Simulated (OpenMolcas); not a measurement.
# Run report: V²⁺, multiconfigurational calculation

- system: V²⁺, among 6 point charges of −1 e at 2.26 Å, octahedron (Oh), whose field is part of the energies.
- method: state-averaged CASSCF, active space 3 electrons in the shell 3d, basis ANO-RCC-VTZP, DKH2 scalar Hamiltonian, spin-orbit coupling by RASSI with atomic mean-field integrals (OpenMolcas)

Input:
```
&GATEWAY
Coord
1

V 0.0 0.0 0.0
Basis=ANO-RCC-VTZP
Group=XYZ
NoMove
AngMom=0.0 0.0 0.0
AMFI
XField
3 Angstrom 0
2.260000 0.000000 0.000000 -1.000000
0.000000 2.260000 0.000000 -1.000000
0.000000 0.000000 2.260000 -1.000000
&SEWARD
&RASSCF
FileOrb=start.orb
Symmetry=1
Spin=4
nActEl=3 0 0
Inactive=3 6
Ras2=5 0
CIRoot=10 10 1
SDav=10
CIMx=300
Iter=120 100
PrWF=0.3
OrbListing=Nothing
MaxOrb=0
>>> COPY $Project.JobIph JOB001
&RASSCF
FileOrb=start.orb
Symmetry=1
Spin=2
nActEl=3 0 0
Inactive=3 6
Ras2=5 0
CIRoot=40 40 1
SDav=40
CIMx=300
Iter=120 100
PrWF=0.3
OrbListing=Nothing
MaxOrb=0
>>> COPY $Project.JobIph JOB002
&RASSI
NrOfJobIphs=2 10 40
1 2 3 4 5 6 7 8 9 10
1 2 3 4 5 6 7 8 9 10 11 12 13 14 15 16 17 18 19 20 21 22 23 24 25 26 27
28 29 30 31 32 33 34 35 36 37 38 39 40
IphNames
JOB001
JOB002
EJob
SpinOrbit
DIPRint=1.0
SOCoupling=1000.0
Subsets=2
Property=9
'ANGMOM' 1 'ANGMOM' 2 'ANGMOM' 3 'MLTPL  1' 1 'MLTPL  1' 2 'MLTPL  1' 3
'AMFI' 1 'AMFI' 2 'AMFI' 3
SOProperty=3
'ANGMOM' 1 'ANGMOM' 2 'ANGMOM' 3
```

The file start.orb holds starting orbitals from an earlier step. A driver script formed the levels outside the program, from RASSI's spin-orbit matrix and the active-space energies, averaged over the components of each term or state.

Hardware: 1 CPU thread, shared host.

Command:
```bash
OMP_NUM_THREADS=1 MOLCAS_MEM=1689 MOLCAS_PROJECT=a pymolcas a.inp > a.log  # once for each step of the input, in one work folder
```

The program's output (extracts):
```
--- SEWARD ---
Basis set label: V.ANO-RCC...6S5P3D2F1G.

      Electronic valence basis set:
      ------------------
      Associated Effective Charge  23.000000 au
      Associated Actual Charge     23.000000 au
      Nuclear Model: Point charge

      Shell  nPrim  nBasis  Cartesian Spherical Contaminant
         s      21       6        X
         p      15       5        X
         d      10       3                 X
         f       6       2                 X
         g       4       1                 X
                  Relativistic Douglas-Kroll-Hess integrals:
                    - DKH order of Hamiltonian: 2
                    - DKH order of Properties : 0
                  Atomic mean-field integrals
--- RASSCF ---
Wave function specifications:
      -----------------------------

      Number of closed shell electrons          18
      Number of electrons in active shells       3
      Max number of holes in RAS1 space          0
      Max nr of electrons in RAS3 space          0
      Number of inactive orbitals                9
      Number of active orbitals                  5
      Number of secondary orbitals              45
      Spin quantum number                      1.5
      State symmetry                             1
Orbital specifications:
      -----------------------

      Symmetry species                           1   2
                                                ag  au
      Frozen orbitals                            0   0
      Inactive orbitals                          3   6
      Active orbitals                            5   0
      RAS1 orbitals                              0   0
      RAS2 orbitals                              5   0
      RAS3 orbitals                              0   0
      Secondary orbitals                        22  23
      Deleted orbitals                           0   0
      Number of basis functions                 30  29
      Number of CSFs                            10
      Number of root(s) required                10
      Iter CI   SX   CI       RASSCF       Energy    max ROT     max BLB   max BLB  Level Ln srch  Step   QN
          iter iter root      energy       change     param      element    value   shift minimum  type update
 Nr of preliminary CI iterations:   1
        1   1   10    0  -950.16172677    0.00E+00   1.21E-01*   6  12 2 -1.22E-01*  0.49   0.00    SX    NO
        2   1   10    0  -950.20774876   -4.60E-02* -1.61E-02    6  12 2  7.35E-02*  0.61   0.00    SX    NO
        3   1    8    0  -950.21192956   -4.18E-03*  1.19E-02    8  16 1  8.90E-03*  0.59   0.00    SX    NO
        4   1    8    0  -950.21235690   -4.27E-04* -2.79E-03    6  12 2  6.81E-03*  0.60   0.00    SX    NO
        5   1    8    0  -950.21241013   -5.32E-05*  2.19E-03    8  16 1  1.04E-03*  0.60   1.37    QN   YES
        6   1    6    0  -950.21241911   -8.98E-06* -7.68E-05    5   8 2 -1.36E-04*  0.60   1.00    QN   YES
        7   1    5    0  -950.21241915   -4.02E-08*  3.66E-05    5   8 2 -3.49E-05   0.60   1.39    QN   YES
        8   1    4    0  -950.21241915   -4.39E-09   3.97E-06    4  12 1  2.46E-06   0.60   1.03    QN   YES
      Convergence after  8 iterations
        9   1    4    0  -950.21241915   -6.08E-11   3.97E-06    6  19 1  1.08E-06   0.60   1.03    QN   YES
      Natural orbitals and occupation numbers for root  1
      sym 1:   1.000000   1.000000   0.000000   1.000000  -0.000000
      Natural orbitals and occupation numbers for root  2
      sym 1:   1.000000   0.777986   0.777986   0.222014   0.222014
      Natural orbitals and occupation numbers for root  3
      sym 1:   1.000000   0.226356   0.773644   0.773644   0.226356
::    RASSCF root number  1 Total energy:   -950.24534359
::    RASSCF root number  2 Total energy:   -950.23460233
::    RASSCF root number  3 Total energy:   -950.23460233
::    RASSCF root number  4 Total energy:   -950.23460233
::    RASSCF root number  5 Total energy:   -950.22610951
::    RASSCF root number  6 Total energy:   -950.22610951
::    RASSCF root number  7 Total energy:   -950.22610951
::    RASSCF root number  8 Total energy:   -950.16557081
::    RASSCF root number  9 Total energy:   -950.16557081
::    RASSCF root number 10 Total energy:   -950.16557081
--- RASSCF ---
Wave function specifications:
      -----------------------------

      Number of closed shell electrons          18
      Number of electrons in active shells       3
      Max number of holes in RAS1 space          0
      Max nr of electrons in RAS3 space          0
      Number of inactive orbitals                9
      Number of active orbitals                  5
      Number of secondary orbitals              45
      Spin quantum number                      0.5
      State symmetry                             1
Orbital specifications:
      -----------------------

      Symmetry species                           1   2
                                                ag  au
      Frozen orbitals                            0   0
      Inactive orbitals                          3   6
      Active orbitals                            5   0
      RAS1 orbitals                              0   0
      RAS2 orbitals                              5   0
      RAS3 orbitals                              0   0
      Secondary orbitals                        22  23
      Deleted orbitals                           0   0
      Number of basis functions                 30  29
      Number of CSFs                            40
      Number of root(s) required                40
      Iter CI   SX   CI       RASSCF       Energy    max ROT     max BLB   max BLB  Level Ln srch  Step   QN
          iter iter root      energy       change     param      element    value   shift minimum  type update
 Nr of preliminary CI iterations:   1
        1   1    7    0  -950.11602889    0.00E+00   1.56E-02    4  12 1 -1.06E-02*  0.60   0.00    SX    NO
        2   1    9    0  -950.11695460   -9.26E-04* -4.19E-03    6  12 2 -1.01E-02*  0.58   0.00    SX    NO
        3   1    8    0  -950.11709040   -1.36E-04* -2.40E-03    6  12 2 -1.66E-03*  0.58   0.00    SX    NO
        4   1    8    0  -950.11711295   -2.25E-05*  8.81E-04    6  12 2 -1.33E-03*  0.58   0.00    SX    NO
        5   1    7    0  -950.11711689   -3.95E-06*  6.12E-04    6  12 2 -3.92E-04*  0.58   1.70    LS   YES
        6   1    7    0  -950.11711769   -8.00E-07* -1.32E-04    3  11 1 -2.70E-04*  0.58   1.00    QN   YES
        7   1    5    0  -950.11711776   -6.45E-08*  3.30E-05    6  12 2 -5.08E-05   0.58   0.85    QN   YES
        8   1    4    0  -950.11711776   -4.22E-09  -1.49E-05    6  14 1  8.27E-06   0.58   1.18    QN   YES
      Convergence after  8 iterations
        9   1    4    0  -950.11711776   -3.36E-10  -1.49E-05    6  12 2  2.21E-06   0.58   1.18    QN   YES
      Natural orbitals and occupation numbers for root  1
      sym 1:   0.838429   0.914526   0.153599   0.951362   0.142084
      Natural orbitals and occupation numbers for root  2
      sym 1:   0.964449   0.888352   0.142084   0.851516   0.153599
      Natural orbitals and occupation numbers for root  3
      sym 1:   0.869562   0.781464   0.310070   0.859801   0.179104
::    RASSCF root number  1 Total energy:   -950.17218880
::    RASSCF root number  2 Total energy:   -950.17218880
::    RASSCF root number  3 Total energy:   -950.17060524
::    RASSCF root number  4 Total energy:   -950.17060524
::    RASSCF root number  5 Total energy:   -950.17060524
::    RASSCF root number  6 Total energy:   -950.16851690
::    RASSCF root number  7 Total energy:   -950.16377754
::    RASSCF root number  8 Total energy:   -950.16377754
::    RASSCF root number  9 Total energy:   -950.16377754
::    RASSCF root number 10 Total energy:   -950.14982256
::    RASSCF root number 11 Total energy:   -950.14982256
::    RASSCF root number 12 Total energy:   -950.14982256
::    RASSCF root number 13 Total energy:   -950.14879497
::    RASSCF root number 14 Total energy:   -950.14879497
::    RASSCF root number 15 Total energy:   -950.14879497
::    RASSCF root number 16 Total energy:   -950.14377359
::    RASSCF root number 17 Total energy:   -950.14377359
::    RASSCF root number 18 Total energy:   -950.14000503
::    RASSCF root number 19 Total energy:   -950.14000503
::    RASSCF root number 20 Total energy:   -950.14000503
::    RASSCF root number 21 Total energy:   -950.13811142
::    RASSCF root number 22 Total energy:   -950.13811142
::    RASSCF root number 23 Total energy:   -950.13811142
::    RASSCF root number 24 Total energy:   -950.13206719
::    RASSCF root number 25 Total energy:   -950.13206719
::    RASSCF root number 26 Total energy:   -950.13206719
::    RASSCF root number 27 Total energy:   -950.12648397
::    RASSCF root number 28 Total energy:   -950.12648397
::    RASSCF root number 29 Total energy:   -950.08151913
::    RASSCF root number 30 Total energy:   -950.07963640
--- RASSI ---
SPIN-FREE ENERGIES:
  (Shifted by EMIN (a.u.) =       -950.2453435864)

 SF State       Relative EMIN(au)   Rel lowest level(eV)    D:o, cm**(-1)      L_eff

     1             0.0000000000        0.0000000000              0.0000         3.0
     2             0.0107412597        0.2922845675           2357.4340         3.0
     3             0.0107412597        0.2922845675           2357.4340         3.0
     4             0.0107412597        0.2922845675           2357.4340         3.0
     5             0.0192340798        0.5233859732           4221.3926         3.0
     6             0.0192340798        0.5233859732           4221.3926         3.0
     7             0.0192340798        0.5233859732           4221.3926         3.0
    11             0.0731547825        1.9906430418          16055.6189         4.0
    12             0.0731547825        1.9906430418          16055.6189         4.0
    13             0.0747383484        2.0337340663          16403.1715         4.1
    14             0.0747383484        2.0337340663          16403.1715         4.1
    15             0.0747383484        2.0337340663          16403.1715         4.1
    16             0.0768266863        2.0905606345          16861.5087         4.0
     8             0.0797727804        2.1707279387          17508.1016         1.0
     9             0.0797727804        2.1707279387          17508.1016         1.0
    10             0.0797727804        2.1707279387          17508.1016         1.0
    17             0.0815660489        2.2195252607          17901.6785         3.9
    18             0.0815660489        2.2195252607          17901.6785         3.9
    19             0.0815660489        2.2195252607          17901.6785         3.9
    20             0.0955210259        2.5992595308          20964.4420         3.8
    21             0.0955210259        2.5992595308          20964.4420         3.8
    22             0.0955210259        2.5992595308          20964.4420         3.8
    23             0.0965486158        2.6272216766          21189.9719         4.5
    24             0.0965486158        2.6272216766          21189.9719         4.5
    25             0.0965486158        2.6272216766          21189.9719         4.5
    26             0.1015699975        2.7638604341          22292.0378         4.2
    27             0.1015699975        2.7638604341          22292.0378         4.2
    28             0.1053385602        2.8664082493          23119.1417         4.1
    29             0.1053385602        2.8664082493          23119.1417         4.1
    30             0.1053385602        2.8664082493          23119.1417         4.1
    31             0.1072321645        2.9179358453          23534.7398         4.2
    32             0.1072321645        2.9179358453          23534.7398         4.2
    33             0.1072321645        2.9179358453          23534.7398         4.2
    34             0.1132763985        3.0824078319          24861.2958         2.9
    35             0.1132763985        3.0824078319          24861.2958         2.9
    36             0.1132763985        3.0824078319          24861.2958         2.9
    37             0.1188596121        3.2343348148          26086.6696         3.3
    38             0.1188596121        3.2343348148          26086.6696         3.3
    39             0.1638244600        4.4578906578          35955.3130         3.0
    40             0.1657071867        4.5091222617          36368.5237         3.0
Eigenvalues of complex Hamiltonian:
   -----------------------------------
  (Shifted by EMIN (a.u.) =       -950.2453435864)

 SO State       Relative EMIN(au)   Rel lowest level(eV)    D:o, cm**(-1)     J-value

     1            -0.0001219576        0.0000000000              0.0000         2.6
     2            -0.0001219576        0.0000000000              0.0000         2.6
     3            -0.0001219576        0.0000000000              0.0000         2.6
     4            -0.0001219576        0.0000000000              0.0000         2.6
     5             0.0103706289        0.2855178257           2302.8566         2.5
     6             0.0103706289        0.2855178257           2302.8566         2.5
     7             0.0105948612        0.2916194951           2352.0699         2.6
     8             0.0105948612        0.2916194951           2352.0699         2.8
     9             0.0105948612        0.2916194951           2352.0699         2.6
    10             0.0105948612        0.2916194951           2352.0699         2.8
    11             0.0107891366        0.2969059979           2394.7084         2.9
    12             0.0107891366        0.2969059979           2394.7084         2.6
    13             0.0107891366        0.2969059979           2394.7084         2.8
    14             0.0107891366        0.2969059979           2394.7084         2.7
    15             0.0109102923        0.3002028146           2421.2990         2.9
    16             0.0109102923        0.3002028146           2421.2990         2.9
    17             0.0186390907        0.5105141318           4117.5742         2.3
    18             0.0186390907        0.5105141318           4117.5742         2.3
    19             0.0187576107        0.5137392245           4143.5863         2.6
    20             0.0187576107        0.5137392245           4143.5863         2.6
    21             0.0187576107        0.5137392245           4143.5863         2.5
    22             0.0187576107        0.5137392245           4143.5863         2.5
    23             0.0196950816        0.5392491076           4349.3374         2.7
    24             0.0196950816        0.5392491076           4349.3374         3.6
    25             0.0196950816        0.5392491076           4349.3374         2.7
    26             0.0196950816        0.5392491076           4349.3374         3.6
    27             0.0202407956        0.5540987439           4469.1078         3.5
    28             0.0202407956        0.5540987439           4469.1078         3.5
    29             0.0729646211        1.9887871227          16040.6499         3.3
    30             0.0729646211        1.9887871227          16040.6499         3.3
    31             0.0729646211        1.9887871227          16040.6499         2.8
    32             0.0729646211        1.9887871227          16040.6499         2.8
    33             0.0746984710        2.0359675818          16421.1860         2.9
    34             0.0746984710        2.0359675818          16421.1860         2.9
    35             0.0747407235        2.0371173319          16430.4593         3.0
    36             0.0747407235        2.0371173319          16430.4593         3.0
    37             0.0747407235        2.0371173318          16430.4593         3.9
    38             0.0747407235        2.0371173318          16430.4593         3.9
    39             0.0770893184        2.1010258552          16945.9163         3.5
    40             0.0770893184        2.1010258552          16945.9163         3.5
    41             0.0790575644        2.1545845569          17377.8964         0.4
Weights of the five most important spin-orbit-free states for each spin-orbit state.

 SO State  Total energy (au)           Spin-free states, spin, and weights
 -------------------------------------------------------------------------------------------------------
    1        -0.000122       1 1.5  0.9900    2 1.5  0.0042    4 1.5  0.0031    3 1.5  0.0024   19 0.5  0.0001
    2        -0.000122       1 1.5  0.9900    3 1.5  0.0044    4 1.5  0.0031    2 1.5  0.0023   18 0.5  0.0001
    3        -0.000122       1 1.5  0.9900    3 1.5  0.0046    4 1.5  0.0032    2 1.5  0.0019   18 0.5  0.0001
    4        -0.000122       1 1.5  0.9900    2 1.5  0.0045    4 1.5  0.0036    3 1.5  0.0016   19 0.5  0.0001
    5         0.010371       4 1.5  0.3323    2 1.5  0.3323    3 1.5  0.3323    5 1.5  0.0010    7 1.5  0.0010
    6         0.010371       4 1.5  0.3323    3 1.5  0.3323    2 1.5  0.3323    5 1.5  0.0010    7 1.5  0.0010
    7         0.010595       4 1.5  0.4504    3 1.5  0.2782    2 1.5  0.2488    1 1.5  0.0091    5 1.5  0.0070
    8         0.010595       3 1.5  0.5416    4 1.5  0.2303    2 1.5  0.2053    1 1.5  0.0091    6 1.5  0.0055
    9         0.010595       2 1.5  0.4462    4 1.5  0.4214    3 1.5  0.1098    1 1.5  0.0091    5 1.5  0.0064
   10         0.010595       2 1.5  0.4028    3 1.5  0.3735    4 1.5  0.2010    1 1.5  0.0091    7 1.5  0.0057
   11         0.010789       4 1.5  0.4486    3 1.5  0.2710    2 1.5  0.2657    6 1.5  0.0057    7 1.5  0.0055
   12         0.010789       2 1.5  0.3912    3 1.5  0.3859    4 1.5  0.2083    5 1.5  0.0066    7 1.5  0.0036
```

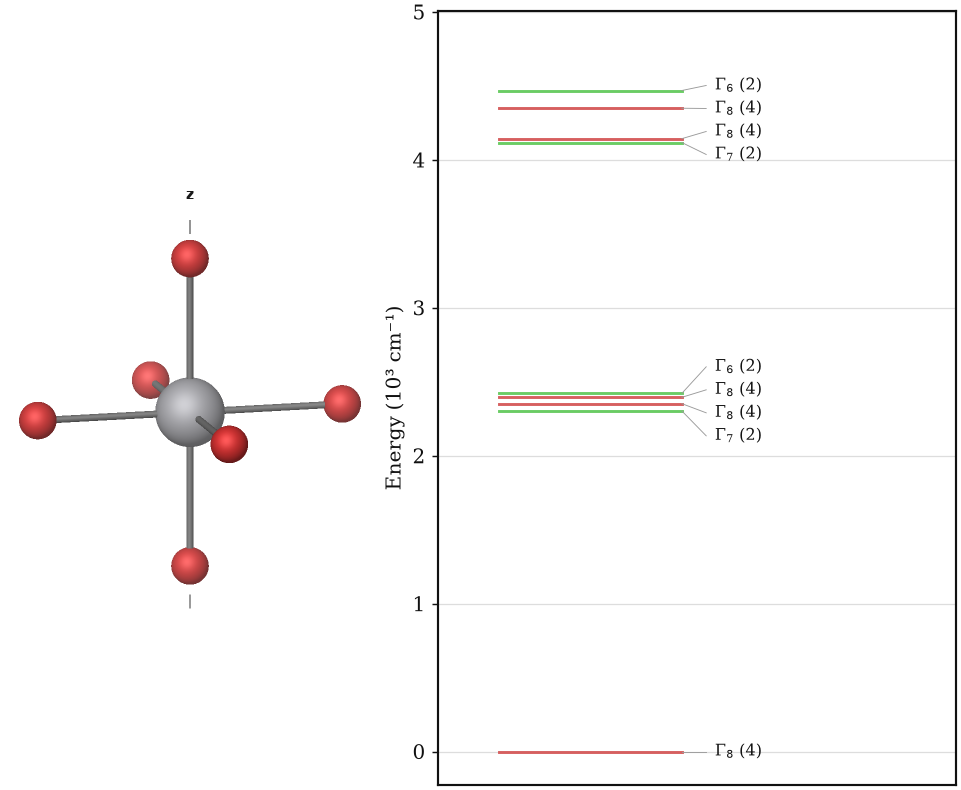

V²⁺ (3d³) among 6 point charges of −1 e at 2.26 Å, arranged as: octahedron (Oh), with its levels. Labels give the representation in O, Td, D4 or D3 as the site allows (double group for half-integer spin) where it could be assigned and, in brackets, the degeneracy; spin-free states, where drawn, share the zero of the spin-orbit levels. The ground level is Γ₈, 4-fold degenerate, 100 % from states of spin multiplicity 4. The next level lies at 2,300 cm⁻¹ (Γ₇).

Key numbers:

- outcome: converged
- energy of the lowest spin-free term: −950.24534 hartree
- energy of the lowest spin-orbit level: −950.24547 hartree
- largest spread among components of a term: 0.0 cm⁻¹
- wall time: 11 s

Remarks:

Without dynamic correlation the splittings between terms come out too large, often by 20 to 50 %. Limits: point charges lack covalency, field too small at true ligand charges.
